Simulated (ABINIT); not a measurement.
# CaS (Oldhamite): G0W0 with ABINIT, start to end

How does a plane-wave GW calculation on CaS (Oldhamite) run from the first input to the gap?

Method: PBE and many-body steps on it, plane waves, in ABINIT 10.8.3.

The database entry behind the starting cell differs from later determinations by our own check (0.1 to 0.3 % short, probably kX units), so it need not match the best structure at ambient conditions.

## (1) The structure

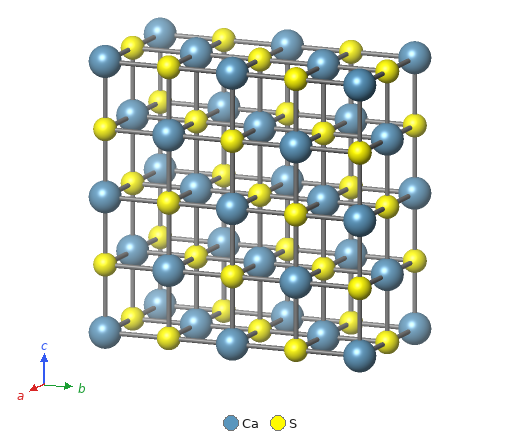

Start, viewed slightly off an axis; calcium blue, sulfur yellow. 1×2×2 cells are drawn. This picture shows the conventional cell, with its axes. Some periodic images of atoms are drawn too.

The cell and positions come from the Crystallography Open Database and are kept as given unless a step says otherwise.

## (2) Ground state

This step: ABINIT 10.8.3; DFT, PBE, plane waves, norm-conserving pseudopotentials.

The ground-state density comes first.

Contents of run.abi:

```
acell 3*1.0 Angstrom
rprim 
  -0.000000000000 2.843000000000 2.843000000000
  2.843000000000 -0.000000000000 2.843000000000
  2.843000000000 2.843000000000 -0.000000000000
ntypat 2
znucl 20 16
natom 2
typat 1 2
xred 
  0.000000000000 0.000000000000 0.000000000000
  0.500000000000 0.500000000000 0.500000000000
pp_dirpath "pseudos"
pseudos "Ca.upf, S.upf"
ecut 28
ngkpt 6 6 6
nshiftk 1
shiftk 0 0 0
kptopt 1
chksymbreak 0
nband 13
occopt 1
tolvrs 1e-10
nstep 60
prtwf 0
optforces 0
optstress 0
indata_prefix "in"
outdata_prefix "out"
tmpdata_prefix "tmp"
```

Started as:

```bash
$ OMP_NUM_THREADS=1 mpirun -n 4 abinit run.abi > log
```

Numbers of over 12 decimals in the logs are rounded to 6 here.

The log of the run:

```text
.Version 10.8.3 of ABINIT. v10.8.2 released Aug 2026.

 Symmetries : space group Fm -3 m (#225); Bravais cF (face-center cubic)
================================================================================
 Values of the parameters that define the memory need of the present run
     intxc =       0    ionmov =       0      iscf =       7    lmnmax =       6
     lnmax =       6     mgfft =      40  mpssoang =       3    mqgrid =    3001
     natom =       2  nloc_mem =       1    nspden =       1   nspinor =       1
    nsppol =       1      nsym =      48    n1xccc =    2501    ntypat =       2
    occopt =       1   xclevel =       2
-    mband =          13        mffmem =           1         mkmem =           4
       mpw =        2210          nfft =       64000          nkpt =          16
================================================================================
  Rough estimation (10% accuracy) of disk space for files :
================================================================================

--------------------------------------------------------------------------------
------------- Echo of variables that govern the present computation ------------
--------------------------------------------------------------------------------
 -outvars: echo values of preprocessed input variables --------
            acell      1.8897261259E+00  1.8897261259E+00  1.8897261259E+00 Bohr

      chksymbreak           0
             ecut      2.80000000E+01 Hartree
-          fftalg         312

              ixc     -101130
              kpt      0.00000000E+00  0.00000000E+00  0.00000000E+00
                       1.66666667E-01  0.00000000E+00  0.00000000E+00
                       3.33333333E-01  0.00000000E+00  0.00000000E+00
                       5.00000000E-01  0.00000000E+00  0.00000000E+00
                       1.66666667E-01  1.66666667E-01  0.00000000E+00
                       3.33333333E-01  1.66666667E-01  0.00000000E+00
                       5.00000000E-01  1.66666667E-01  0.00000000E+00
                      -3.33333333E-01  1.66666667E-01  0.00000000E+00
                      -1.66666667E-01  1.66666667E-01  0.00000000E+00
   [... 5 further rows ...]
                      -3.33333333E-01  3.33333333E-01  1.66666667E-01
                      -3.33333333E-01  5.00000000E-01  1.66666667E-01
         kptrlatt        6    0    0      0    6    0      0    0    6
          kptrlen      4.55871010E+01
P           mkmem           4
            natom           2
            nband          13
            ngfft          40      40      40
             nkpt          16
            nstep          60
             nsym          48
           ntypat           2
              occ      2.000000  2.000000  2.000000  2.000000  2.000000  2.000000
                       2.000000  2.000000  0.000000  0.000000  0.000000  0.000000
                       0.000000
        optforces           0
        optstress           0
            prtwf           0
            rprim     -0.0000000000E+00  2.8430000000E+00  2.8430000000E+00
[...]
spgroup         225

           tolvrs      1.00000000E-10

             xred      0.0000000000E+00  0.0000000000E+00  0.0000000000E+00
[...]
znucl       20.00000   16.00000

================================================================================

 chkinp: Checking input parameters for consistency.

================================================================================
== DATASET  1 ==================================================================
-   mpi_nproc: 4, omp_nthreads: 1 (-1 if OMP is not activated)

--- !DatasetInfo
iteration_state: {dtset: 1, }
dimensions: {natom: 2, nkpt: 16, mband: 13, nsppol: 1, nspinor: 1, nspden: 1, mpw: 2210, }
cutoff_energies: {ecut:  28.0, pawecutdg:  -1.0, }
electrons: {nelect:   1.60000000E+01, charge:   0.00000000E+00, occopt:   1.00000000E+00, tsmear:   1.00000000E-02, }

 Real(R)+Recip(G) space primitive vectors, cartesian coordinates (Bohr,Bohr^-1):
 R(1)=  0.0000000  5.3724914  5.3724914  G(1)= -0.0930667  0.0930667  0.0930667
 R(2)=  5.3724914  0.0000000  5.3724914  G(2)=  0.0930667 -0.0930667  0.0930667
 R(3)=  5.3724914  5.3724914  0.0000000  G(3)=  0.0930667  0.0930667 -0.0930667
 Unit cell volume ucvol=  3.1013957E+02 bohr^3
 Angles (23,13,12)=  6.00000000E+01  6.00000000E+01  6.00000000E+01 degrees

 getcut: wavevector=  0.0000  0.0000  0.0000  ngfft=  40  40  40
         ecut(hartree)=     28.000   => boxcut(ratio)=   2.21017

 getcut : COMMENT -
  Note that boxcut > 2.2 ; recall that boxcut=Gcut(box)/Gcut(sphere) = 2
  is sufficient for exact treatment of convolution.
  Such a large boxcut is a waste : you could raise ecut
  e.g. ecut=   34.193873 Hartrees makes boxcut=2

--- Pseudopotential description ------------------------------------------------
- Ca Generated using ONCVPSP code by D. R. Hamann
- 20.00000  10.00000  171031                  znucl, zion, pspdat
12 -101130 2 -1 1766                          pspcod,pspxc,lmax,lloc,mmax
     nproj     2     2     2
  pspatm : epsatm=   12.33471919
         --- l  ekb(1:nproj) -->
[...]
pspatm: atomic psp has been read  and splines computed

- S Generated using ONCVPSP code by D. R. Hamann
- 16.00000   6.00000  171031                  znucl, zion, pspdat
12 -101130 2 -1 1146                          pspcod,pspxc,lmax,lloc,mmax
     nproj     2     2     2
  pspatm : epsatm=    9.01821529
         --- l  ekb(1:nproj) -->
[...]
2   -3.547662   -0.986524
 pspatm: atomic psp has been read  and splines computed

   3.41646952E+02                                ecore*ucvol(ha*bohr**3)
--------------------------------------------------------------------------------

_setup2: Arith. and geom. avg. npw (full set) are    2194.079    2194.054

================================================================================

--- !BeginCycle
iteration_state: {dtset: 1, }
solver: {iscf: 7, nstep: 60, nline: 4, wfoptalg: 0, }
tolerances: {tolvrs: 1.00E-10, }

     iter   Etot(hartree)      deltaE(h)  residm     vres2
 ETOT  1  -49.876104770772    -4.988E+01 9.347E-02 9.002E+01
 ETOT  2  -49.904708272429    -2.860E-02 3.606E-02 2.251E+01
 ETOT  3  -49.908034044516    -3.326E-03 7.276E-03 6.955E-02
 ETOT  4  -49.908043790037    -9.746E-06 1.370E-03 1.576E-03
 ETOT  5  -49.908044050612    -2.606E-07 8.648E-04 3.287E-04
 ETOT  6  -49.908044083362    -3.275E-08 4.114E-04 7.285E-06
 ETOT  7  -49.908044083939    -5.774E-10 3.239E-04 4.443E-07
 ETOT  8  -49.908044083981    -4.179E-11 3.204E-04 6.224E-10
 ETOT  9  -49.908044083983    -2.046E-12 2.377E-04 1.059E-11

 At SCF step    9       vres2   =  1.06E-11 < tolvrs=  1.00E-10 =>converged.

--- !ResultsGS
iteration_state: {dtset: 1, }
comment   : Summary of ground state results
lattice_vectors:
- [ -0.0000000,   5.3724914,   5.3724914, ]
- [  5.3724914,  -0.0000000,   5.3724914, ]
- [  5.3724914,   5.3724914,  -0.0000000, ]
lattice_lengths: [   7.59785,    7.59785,    7.59785, ]
lattice_angles: [ 60.000,  60.000,  60.000, ] # degrees, (23, 13, 12)
lattice_volume:   3.1013957E+02
convergence: {deltae: -2.046E-12, res2:  1.059E-11, residm:  2.377E-04, diffor:  0.000E+00, }
etotal    :  -4.99080441E+01
entropy   :   0.00000000E+00
fermie    :   1.54929128E-01
cartesian_stress_tensor: null
pressure_GPa: null
xred      :
- [  0.0000E+00,   0.0000E+00,   0.0000E+00, Ca]
- [  5.0000E-01,   5.0000E-01,   5.0000E-01,  S]
cartesian_forces: null
force_length_stats: {min: null, max: null, mean: null, }

 Integrated electronic density in atomic spheres:
 ------------------------------------------------
 Atom  Sphere_radius  Integrated_density
    1        2.00000          7.57634939
    2        2.00000          3.91798012
================================================================================

 ----iterations are completed or convergence reached----

 Mean square residual over all n,k,spin=   26.367E-07; max=  23.774E-05
 reduced coordinates (array xred) for    2 atoms
       0.000000000000      0.000000000000      0.000000000000
       0.500000000000      0.500000000000      0.500000000000
 rms dE/dt=  0.0000E+00; max dE/dt=  0.0000E+00; dE/dt below (all hartree)
    1       0.000000000000      0.000000000000      0.000000000000
    2       0.000000000000      0.000000000000      0.000000000000

 cartesian coordinates (angstrom) at end:
    1      0.000000     0.000000     0.000000
    2      2.843000     2.843000     2.843000
 length scales=  1.889726125908  1.889726125908  1.889726125908 bohr
              =  1.000000000000  1.000000000000  1.000000000000 angstroms
 prteigrs : about to open file out_EIG
 Fermi (or HOMO) energy (hartree) =   0.15493   Average Vxc (hartree)=  -0.34626
 Eigenvalues (hartree) for nkpt=  16  k points:
 kpt#   1, nband= 13, wtk=  0.00463, kpt=  0.0000  0.0000  0.0000 (reduced coord)
  -1.28617   -0.58697   -0.58697   -0.58697   -0.26163    0.15493    0.15493    0.15493
   0.30791    0.30791    0.30793    0.30865    0.32966
 prteigrs : prtvol=0 or 1, do not print more k-points.

--- !EnergyTerms
iteration_state     : {dtset: 1, }
comment             : Components of total free energy in Hartree
kinetic             :  1.72031933490145E+01
hartree             :  9.41871708399309E+00
xc                  : -1.05869088750642E+01
Ewald energy        : -3.51005304371926E+01
psp_core            :  1.10159098579617E+00
local_psp           : -3.67428854818475E+01
non_local_psp       :  4.79877929131760E+00
total_energy        : -4.99080440839830E+01
total_energy_eV     : -1.35806706435071E+03
band_energy         : -5.98095942097983E+00

== END DATASET(S) ==============================================================
================================================================================

 -outvars: echo values of variables after computation  --------
           etotal     -4.9908044084E+01
            nband          13
             nkpt          16
          spgroup         225
 [... the other variables as echoed above ...]

 Calculation completed.
```

Wall time 6.7 s (4 MPI ranks of Arm Neoverse V1, shared host); peak memory 0.28 GiB.

This step gave:

```
total energy               : -1358.0671 eV
gap                        : 2.353 eV
k of the valence top       : 0, 0, 0
k of the conduction bottom : 0.5, 0.5, 0
least direct gap           : 3.162 eV
```

The gap is indirect, with the least direct gap 0.81 eV higher.

## (3) Bands along the symmetry lines

Levels along a band path, at the cheap level, show where the edges lie and whether the meshes to come will hold them.

Contents of run.abi:

```
acell 3*1.0 Angstrom
rprim 
  -0.000000000000 2.843000000000 2.843000000000
  2.843000000000 -0.000000000000 2.843000000000
  2.843000000000 2.843000000000 -0.000000000000
ntypat 2
znucl 20 16
natom 2
typat 1 2
xred 
  0.000000000000 0.000000000000 0.000000000000
  0.500000000000 0.500000000000 0.500000000000
pp_dirpath "pseudos"
pseudos "Ca.upf, S.upf"
ecut 28
iscf -2
irdden 1
kptopt 0
nkpt 50
kpt 
  0.00000000 0.00000000 0.00000000
  0.06250000 0.00000000 0.06250000
  0.12500000 0.00000000 0.12500000
  0.18750000 0.00000000 0.18750000
  0.25000000 0.00000000 0.25000000
  0.31250000 0.00000000 0.31250000
  0.37500000 0.00000000 0.37500000
  0.43750000 0.00000000 0.43750000
  0.50000000 0.00000000 0.50000000
  0.51562500 0.03125000 0.51562500
  0.53125000 0.06250000 0.53125000
  0.54687500 0.09375000 0.54687500
  0.56250000 0.12500000 0.56250000
  0.57812500 0.15625000 0.57812500
  0.59375000 0.18750000 0.59375000
  0.60937500 0.21875000 0.60937500
  0.62500000 0.25000000 0.62500000
  0.37500000 0.37500000 0.75000000
  0.32812500 0.32812500 0.65625000
  0.28125000 0.28125000 0.56250000
  0.23437500 0.23437500 0.46875000
  0.18750000 0.18750000 0.37500000
  0.14062500 0.14062500 0.28125000
  0.09375000 0.09375000 0.18750000
  0.04687500 0.04687500 0.09375000
  0.00000000 0.00000000 0.00000000
  0.06250000 0.06250000 0.06250000
  0.12500000 0.12500000 0.12500000
  0.18750000 0.18750000 0.18750000
  0.25000000 0.25000000 0.25000000
  0.31250000 0.31250000 0.31250000
  0.37500000 0.37500000 0.37500000
  0.43750000 0.43750000 0.43750000
  0.50000000 0.50000000 0.50000000
  0.50000000 0.46875000 0.53125000
  0.50000000 0.43750000 0.56250000
  0.50000000 0.40625000 0.59375000
  0.50000000 0.37500000 0.62500000
  0.50000000 0.34375000 0.65625000
  0.50000000 0.31250000 0.68750000
  0.50000000 0.28125000 0.71875000
  0.50000000 0.25000000 0.75000000
  0.50000000 0.21875000 0.71875000
  0.50000000 0.18750000 0.68750000
  0.50000000 0.15625000 0.65625000
  0.50000000 0.12500000 0.62500000
  0.50000000 0.09375000 0.59375000
  0.50000000 0.06250000 0.56250000
  0.50000000 0.03125000 0.53125000
  0.50000000 0.00000000 0.50000000
istwfk *1
nband 15
nbdbuf 2
tolwfr 1e-08
nstep 40
prtwf 0
prtvol 0
indata_prefix "in"
outdata_prefix "out"
tmpdata_prefix "tmp"
```

The log of the run:

```text
.Version 10.8.3 of ABINIT. v10.8.2 released Aug 2026.

 Symmetries : space group Fm -3 m (#225); Bravais cF (face-center cubic)
[... echo of the input left out ...]
== DATASET  1 ==================================================================
-   mpi_nproc: 4, omp_nthreads: 1 (-1 if OMP is not activated)

--- !DatasetInfo
iteration_state: {dtset: 1, }
dimensions: {natom: 2, nkpt: 50, mband: 15, nsppol: 1, nspinor: 1, nspden: 1, mpw: 2214, }
cutoff_energies: {ecut:  28.0, pawecutdg:  -1.0, }
electrons: {nelect:   1.60000000E+01, charge:   0.00000000E+00, occopt:   1.00000000E+00, tsmear:   1.00000000E-02, }

 Real(R)+Recip(G) space primitive vectors, cartesian coordinates (Bohr,Bohr^-1):
 R(1)=  0.0000000  5.3724914  5.3724914  G(1)= -0.0930667  0.0930667  0.0930667
 R(2)=  5.3724914  0.0000000  5.3724914  G(2)=  0.0930667 -0.0930667  0.0930667
 R(3)=  5.3724914  5.3724914  0.0000000  G(3)=  0.0930667  0.0930667 -0.0930667
 Unit cell volume ucvol=  3.1013957E+02 bohr^3
 Angles (23,13,12)=  6.00000000E+01  6.00000000E+01  6.00000000E+01 degrees

 getcut: wavevector=  0.0000  0.0000  0.0000  ngfft=  40  40  40
         ecut(hartree)=     28.000   => boxcut(ratio)=   2.21017

 getcut : COMMENT -
  Note that boxcut > 2.2 ; recall that boxcut=Gcut(box)/Gcut(sphere) = 2
  is sufficient for exact treatment of convolution.
  Such a large boxcut is a waste : you could raise ecut
  e.g. ecut=   34.193873 Hartrees makes boxcut=2

--- Pseudopotential description ------------------------------------------------
- Ca Generated using ONCVPSP code by D. R. Hamann
- 20.00000  10.00000  171031                  znucl, zion, pspdat
12 -101130 2 -1 1766                          pspcod,pspxc,lmax,lloc,mmax
     nproj     2     2     2
  pspatm : epsatm=   12.33471919
         --- l  ekb(1:nproj) -->
             0   10.063789    0.972391
             1    3.049878    0.471799
             2   -3.406671   -1.078890
 pspatm: atomic psp has been read  and splines computed

- S Generated using ONCVPSP code by D. R. Hamann
- 16.00000   6.00000  171031                  znucl, zion, pspdat
12 -101130 2 -1 1146                          pspcod,pspxc,lmax,lloc,mmax
     nproj     2     2     2
  pspatm : epsatm=    9.01821529
         --- l  ekb(1:nproj) -->
[...]
pspatm: atomic psp has been read  and splines computed

--------------------------------------------------------------------------------

================================================================================
 prteigrs : about to open file out_EIG
 Non-SCF case, kpt    1 (  0.00000  0.00000  0.00000), residuals and eigenvalues=
  9.86E-09  3.25E-09  4.16E-09  6.73E-09  6.15E-09  2.03E-09  4.04E-09  6.04E-09
  5.96E-09  4.17E-09  2.36E-09  3.51E-09  7.57E-09  7.23E-09  3.77E-07
 -1.2862E+00 -5.8697E-01 -5.8697E-01 -5.8697E-01 -2.6163E-01  1.5493E-01
[...]
4.13E-09  8.59E-09  3.37E-09  7.46E-09  5.05E-09  3.39E-09  2.57E-09  8.83E-09
  4.87E-09  6.70E-09  5.65E-09  5.42E-09  8.53E-09  6.03E-09  8.40E-05
[...]
Non-SCF case, kpt   49 (  0.50000  0.03125  0.53125), residuals and eigenvalues=
[...]
Non-SCF case, kpt   50 (  0.50000  0.00000  0.50000), residuals and eigenvalues=
[...]
-1.2856E+00 -5.9153E-01 -5.8878E-01 -5.8878E-01 -2.3857E-01  7.0975E-02
  1.2520E-01  1.2520E-01  2.4141E-01  3.6073E-01  3.7711E-01  4.0432E-01
[...]
--- !ResultsGS
iteration_state: {dtset: 1, }
comment   : Summary of ground state results
lattice_vectors:
- [ -0.0000000,   5.3724914,   5.3724914, ]
- [  5.3724914,  -0.0000000,   5.3724914, ]
- [  5.3724914,   5.3724914,  -0.0000000, ]
lattice_lengths: [   7.59785,    7.59785,    7.59785, ]
lattice_angles: [ 60.000,  60.000,  60.000, ] # degrees, (23, 13, 12)
lattice_volume:   3.1013957E+02
convergence: {deltae:  0.000E+00, res2:  0.000E+00, residm:  9.979E-09, diffor:  0.000E+00, }
etotal    :  -4.99080441E+01
entropy   :   0.00000000E+00
fermie    :   1.54929128E-01
cartesian_stress_tensor: null
pressure_GPa: null
xred      :
- [  0.0000E+00,   0.0000E+00,   0.0000E+00, Ca]
- [  5.0000E-01,   5.0000E-01,   5.0000E-01,  S]
cartesian_forces: null
force_length_stats: {min: null, max: null, mean: null, }

 Integrated electronic density in atomic spheres:
 ------------------------------------------------
 Atom  Sphere_radius  Integrated_density
[...]
================================================================================

 ----iterations are completed or convergence reached----

 Mean square residual over all n,k,spin=   58.380E-10; max=  99.785E-10
 reduced coordinates (array xred) for    2 atoms
       0.000000000000      0.000000000000      0.000000000000
       0.500000000000      0.500000000000      0.500000000000

 cartesian coordinates (angstrom) at end:
    1      0.000000     0.000000     0.000000
    2      2.843000     2.843000     2.843000
 length scales=  1.889726125908  1.889726125908  1.889726125908 bohr
              =  1.000000000000  1.000000000000  1.000000000000 angstroms
 prteigrs : about to open file out_EIG
 Eigenvalues (hartree) for nkpt=  50  k points:
 kpt#   1, nband= 15, wtk=  1.00000, kpt=  0.0000  0.0000  0.0000 (reduced coord)
[...]
kpt#   2, nband= 15, wtk=  1.00000, kpt=  0.0625  0.0000  0.0625 (reduced coord)
[...]
kpt#   3, nband= 15, wtk=  1.00000, kpt=  0.1250  0.0000  0.1250 (reduced coord)
[...]
kpt#  49, nband= 15, wtk=  1.00000, kpt=  0.5000  0.0313  0.5313 (reduced coord)
  -1.28565   -0.59151   -0.58881   -0.58880   -0.23841    0.07125    0.12400    0.12405
   0.24354    0.36189    0.37908    0.40362    0.40407    0.40459    0.53544
 kpt#  50, nband= 15, wtk=  1.00000, kpt=  0.5000  0.0000  0.5000 (reduced coord)
  -1.28564   -0.59153   -0.58878   -0.58878   -0.23857    0.07097    0.12520    0.12520
   0.24141    0.36073    0.37711    0.40432    0.40458    0.40458    0.53677

== END DATASET(S) ==============================================================
================================================================================

 -outvars: echo values of variables after computation  --------
            nband          15
             nkpt          50
          spgroup         225
 [... the other variables as echoed above ...]

 Calculation completed.
```

The job ended after 12 s (4 MPI ranks; peak memory 0.26 GiB; 49 s of CPU time).

This step gave:

```yaml
gap: 2.353 eV
k_of_the_valence_top: 0, 0, 0
k_of_the_conduction_bottom: 0.5, 0, 0.5
least_direct_gap: 3.162 eV
```

The gap is 2.353 eV, as in the run before at this level.

The electronic bands at the labelled points (eV, zero at the top of the highest filled band; v1 is the highest filled band, c1 the lowest empty one):

```tsv
point	v4	v3	v2	v1	c1	c2	c3	c4
Γ	-11.34	0.00	0.00	0.00	4.16	4.16	4.16	4.18
X	-10.71	-2.28	-0.81	-0.81	2.35	5.60	6.05	6.79
U	-10.61	-2.04	-1.87	-1.02	3.68	6.31	6.43	6.44
jump to K	-10.61	-2.04	-1.87	-1.02	3.68	6.31	6.43	6.44
Γ	-11.34	0.00	0.00	0.00	4.16	4.16	4.16	4.18
L	-10.52	-3.10	-1.16	-1.16	5.23	6.07	6.20	6.20
W	-10.59	-1.79	-1.79	-1.55	4.83	4.83	6.01	6.43
X	-10.71	-2.28	-0.81	-0.81	2.35	5.60	6.05	6.79
```

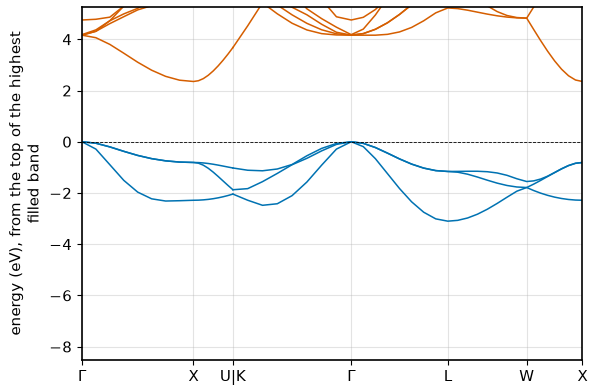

Electronic bands along the path; lines of filled and empty bands in two colours.

(Part 1 of 2 ends here.)

[Paths, hosts, dates, memory and timing lines, banners, echoed tables and standing remarks are left out of the program output.]

[Logs are printed without paths, hosts, clocks, repeated set-up lines and the standing remarks that a program may print on its own settings, such as how far it seeks lower states.]

[Runs of the session that timed out or met a known fault of the program may be left out.]

[Hosts, paths, dates, database ids (printed as entryN), source tags and the programs' standing remarks are cut or masked in the printed files.]

[G0W0 gaps are taken among the corrected bands and points alone; a level outside them can change the order at an edge.]

[Where the unnamed code stands beside ABINIT at settings called matched, ABINIT's density can come from a denser mesh and the files from another edition; pairs whose starting gaps differed by over 0.03 eV were left out, so agreement reads better than it is.]
